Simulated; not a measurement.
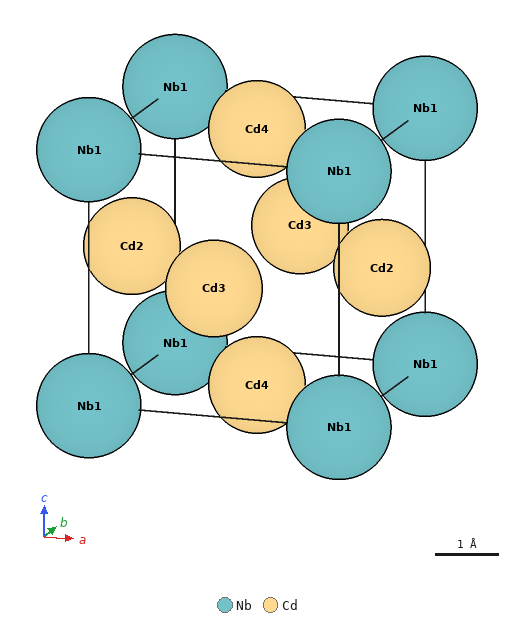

*The input geometry (spheres-only view of the cell of the calculation, seen slightly off an axis; atoms are numbered from 1 in the order of the input). An atom can appear more than once, as a periodic image.*

Single-point calculation, with input and output: NbCd3

The run: single-point calculation of NbCd3 (4 atoms in the cell). Method and program: DFT PBE, scalar-relativistic, plane waves, PAW, no spin polarisation.

The structure derives from an entry of the Crystallography Open Database. Figures and captions count atoms from 1; the log counts them from 0 in places.

Log
```
Engine: dft, aarch64-unknown-linux-gnu
Pseudopotentials: kind: paw
Pseudopotential: Nb, paw, valence charge 13, recommended cutoff 420 eV (normal), Nb.paw
Pseudopotential: Cd, paw, valence charge 20, recommended cutoff 420 eV (normal), Cd.paw
Functional definition: PBE
  parameter kappa = 0.804
  parameter beta = 0.06672455060314922
  exchange = pbe_x(kappa = kappa, mu = beta*pi^2/3)
  correlation = pbe_c(beta = beta)
Crystal: 4 atoms, lattice volume = 74.885 Å³
Basis set: ecut = 420 eV, 1419 PW (Γ), exchange–correlation on 60×60×60 points (8 copies of the dense FFT grid, shifted against one another)
Bands: 44, of which v1, the nominal top of the filled ones, is band 37 counted from 1 (36 counted from 0)
Symmetry: 48 space group operations
Space group: Pm-3m (ITA 221), of the structure as read, at distance tolerance 4.2e-5 Å
k-points: 35 of 512
Non-local potential: Nb, projectors of the file, l = 0: 3, l = 1: 2, l = 2: 2, l = 3: 1
Non-local potential: Cd, projectors of the file, l = 0: 3, l = 1: 2, l = 2: 2, l = 3: 1
PAW form: soft (Blöchl's): semilocal exchange-correlation on the pseudo side does not see the compensation charge
PAW one-centre angular grid: Nb, 590 points (default); XC on 64 Gauss nodes
PAW one-centre angular grid: Cd, 590 points (default); XC on 64 Gauss nodes
Initial density: superposition of atomic densities (neutral atoms: chi_scale 0, normalization atom), corrected by the library's trained network
Initial wavefunctions: pseudopotential atomic-orbital guess
Functional: x = pbe(κ = 0.804, μ = 0.2195149727645171), c = pbe(β = 0.06672455060314922)
SCF iter   1: F=—  HF=-29314.997729 eV  |F-HF|=—  |Δ(HF+E_count)|=         —  Δρ=3.46e-3  dr2=2.58e-2  ethr=1.77e-3  ⟨swp⟩=6.3  Hψ=5248  notcnv=0  defer=4
preconditioner: auto → Kerker (q_TF=auto, 2.717 Å⁻¹)  [metal: Δε(μ)=0.040 eV  Ē_g=10.900 eV  σ=0.050 eV  W_gap=0.39  n_scr=26 (ndim 8)  ℏωp=27.5 eV  f_vac=0.000  D(μ)=2.97/eV (n_scr^D=26)]
SCF iter   2: F=—  HF=-29314.995664 eV  |F-HF|=—  |Δ(HF+E_count)|=   2.07e-3  Δρ=1.27e-3  dr2=3.42e-3  ethr=3.53e-5  ⟨swp⟩=1.9  Hψ=1914  notcnv=0  defer=12
SCF iter   3: F=—  HF=-29314.995169 eV  |F-HF|=—  |Δ(HF+E_count)|=   4.95e-4  Δρ=4.95e-4  dr2=3.71e-4  ethr=4.68e-6  ⟨swp⟩=1.9  Hψ=1598  notcnv=0  defer=12
SCF iter   4: F=—  HF=-29314.995071 eV  |F-HF|=—  |Δ(HF+E_count)|=   9.82e-5  Δρ=1.41e-4  dr2=4.24e-5  ethr=5.09e-7  ⟨swp⟩=2.0  Hψ=2283  notcnv=0  defer=5
automatic band count: iteration 4 solves 43 bands in place of 44: the levels show a gap, and the empty bands left out lie too high to hold charge; the band table lists the bands solved (type scf.n_extra_bands for more)
SCF iter   5: F=—  HF=-29314.995114 eV  |F-HF|=—  |Δ(HF+E_count)|=   4.28e-5  Δρ=6.13e-5  dr2=2.79e-6  ethr=5.81e-8  ⟨swp⟩=2.0  Hψ=2107  notcnv=0  defer=5
SCF iter   6: F=—  HF=-29314.995113 eV  |F-HF|=—  |Δ(HF+E_count)|=   5.01e-7  Δρ=2.01e-5  dr2=5.54e-7  ethr=3.83e-9  ⟨swp⟩=2.0  Hψ=2394  notcnv=0  defer=5
SCF iter   7: F=-29314.995113 eV  HF=-29314.995113 eV  |F-HF|=1.44e-8  |Δ(HF+E_count)|=   3.72e-8  Δρ=6.04e-6  dr2=2.65e-8  ethr=1.37e-10  ⟨swp⟩=5.6  Hψ=5554  notcnv=0
SCF 1 converged in 7 iterations: F = -29314.995113 eV  dr2 = 2.65e-8
  greatest PAW one-centre occupation: 1.000 electrons in one spin orbital (limit 2), on the Cd atom at site 1 (counted from 0), in its partial waves of l = 0
```

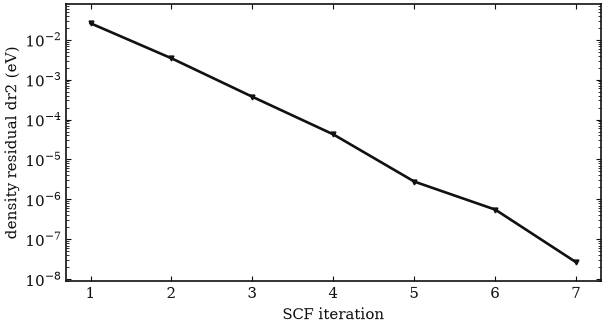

*Convergence of the self-consistent field: density residual dr2 against the SCF iteration.*

The residual falls at every step.

```
SCF converged after 7 iterations
Free energy (F): -29314.995113 eV
Harris-Foulkes:  -29314.995113 eV  (|F-HF|=1.44e-8)
Internal energy: -29314.991057 eV  (E = F + TS)
E sigma→0 (E₀):  -29314.993085 eV
Entropy (-TS):   -0.004056 eV (-1.014 meV/atom)
Fermi energy:    16.944924 eV
--- Per-component energies (eV) ---
  E_band       = -1101.325303
  E_kinetic    = 1910.302886
  E_local      = -9051.180467  (includes V_loc(G=0)·N_el)
  E_nonlocal   = 214.854161
  E_hartree    = 4211.706840
  E_xc         = -709.467017
  E_vxc        = -883.139946  (∫ρ·V_xc dr)
  E_paw        = -15316.014658  (= ΣΔE_a)
  E_vpaw       = -1715.569935  (= ΣTr[D̂ρ^β])
  E_aug_tail   = 0.000053  (compensation charges beyond the density's cutoff)
  E_ewald      = -10575.192856
  E_smearing   = -0.004056  (= −TS)
  E_closure    = 0.000000  (closes the sum)
  Σ components = -29314.995113   (vs F -29314.995113, Δ=0.00e0)
--- Forces (eV/Å), atoms counted from 1 ---
  atom   1  Nb    -0.00000000     0.00000000     0.00000000
  atom   2  Cd     0.00000000     0.00000000    -0.00000000
  atom   3  Cd    -0.00000000    -0.00000000    -0.00000000
  atom   4  Cd     0.00000000     0.00000000    -0.00000000
  max |Σ_I F_I| component: 1.01e-28 eV/Å
--- Stress (GPa, compression-positive) ---
        7.198728       0.000000       0.000000
        0.000000       7.198728       0.000000
        0.000000       0.000000       7.198728
  P = ⅓ Tr σ = 7.1987 GPa (71.987 kbar)
--- Band table (eV; the first three rows and the last of 35) ---
  k-point 0: bands = ["-85.5782", "-85.5721", "-85.5721", "-46.6655", "-46.6655", "-46.6655", "-46.5996", "-46.5996", "-46.5996", "-46.5965", "-46.5965", "-46.5965", "-37.8817", "-13.9557", "-13.9557", "-13.9557", "7.2583", "7.4905", "7.4905", "7.4905", "7.7683", "7.7683", "8.3258", "8.5354", "8.5354", "8.5354", "8.9303", "8.9303", "9.3202", "9.4169", "9.4169", "9.4169", "16.0569", "16.0569", "17.1930", "17.1930", "17.1930", "18.2595", "18.2595", "18.2595", "22.5590", "22.9583", "22.9583"]
  k-point 1: bands = ["-85.5780", "-85.5723", "-85.5721", "-46.6649", "-46.6649", "-46.6644", "-46.5999", "-46.5999", "-46.5997", "-46.5977", "-46.5968", "-46.5968", "-37.8816", "-13.9592", "-13.9559", "-13.9559", "7.3155", "7.5125", "7.5439", "7.5439", "7.7996", "7.8264", "8.4745", "8.5120", "8.5469", "8.5469", "8.8939", "8.9327", "9.2820", "9.3225", "9.3225", "9.4169", "15.2596", "16.0704", "16.9313", "16.9313", "17.4098", "18.2457", "18.6354", "18.6354", "22.2783", "22.7028", "23.6685"]
  k-point 2: bands = ["-85.5774", "-85.5729", "-85.5721", "-46.6634", "-46.6634", "-46.6615", "-46.6008", "-46.6008", "-46.6008", "-46.5998", "-46.5975", "-46.5975", "-37.8812", "-13.9675", "-13.9563", "-13.9563", "7.4687", "7.5703", "7.6996", "7.6996", "7.8770", "7.9849", "8.4508", "8.5695", "8.5695", "8.6659", "8.9351", "9.0503", "9.0776", "9.0776", "9.1755", "9.4171", "13.7886", "16.1070", "16.5106", "16.5106", "17.6780", "18.2126", "19.4391", "19.4391", "21.2710", "22.6971", "24.2852"]
  k-point 34: bands = ["-85.5741", "-85.5741", "-85.5741", "-46.6951", "-46.6375", "-46.6375", "-46.6221", "-46.6221", "-46.6221", "-46.5835", "-46.5835", "-46.5835", "-37.8801", "-13.9707", "-13.9707", "-13.9707", "7.6110", "7.6300", "7.6300", "7.6300", "8.1738", "8.1738", "8.1738", "8.5617", "8.5617", "8.5617", "8.7325", "8.7325", "9.3113", "9.3113", "9.3113", "14.5806", "14.5806", "14.5806", "14.6126", "15.7802", "15.7802", "15.7802", "18.5295", "18.5295", "20.7847", "21.3145", "21.3145"]
```

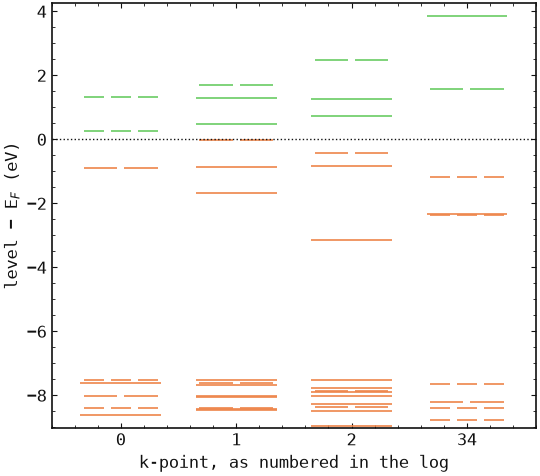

*Kohn–Sham levels near the Fermi level (dotted) at the few k-points that the log prints; levels within 0.02 eV of each other stand side by side.*

The system is metallic on the full mesh.

This output came from the following input.

Input
```yaml
crystal:
  lattice:
    - [4.21499928, 0.0, 0.0]
    - [0.0, 4.21499928, 0.0]
    - [0.0, 0.0, 4.21499928]
  atoms:
    - { symbol: Nb, position: [0.0, 0.0, 0.0] }
    - { symbol: Cd, position: [0.0, 0.5, 0.5] }
    - { symbol: Cd, position: [0.5, 0.0, 0.5] }
    - { symbol: Cd, position: [0.5, 0.5, 0.0] }
basis:
  ecutwfc: 420
  ecutrho_ratio: 4
kpoints:
  mp_grid: { grid: [8, 8, 8] }
hamiltonian:
  xc: pbe
scf:
  occupations: { method: gaussian, width: 0.05 }
output:
  forces: true
  stress: true
  eigenvalues: true
```

Launched with:
```bash
dft run input.yaml --threads 4 --pin off --max-ram 9216MiB --backend cpu --events-out ev --progress --plain --runs-dir out
```

Summary

```csv
quantity,value
outcome,converged
space group (tolerance 0.01 Å),Pm-3m (221)
electrons treated,73
free energy,−29314.9951 eV
Fermi energy,16.945 eV
gap on the k-point mesh,none (metallic)
pressure,7.20 GPa
largest force (length of the vector),under 0.001 eV/Å
hardware,"4 threads of Arm Neoverse V1, 24 GiB of memory available, shared host"
wall time,1.8 s (CPU time 6.3 s)
peak memory,0.42 GiB
```

The cell is under a pressure of 7.2 GPa at this level, so it is not at its equilibrium volume.
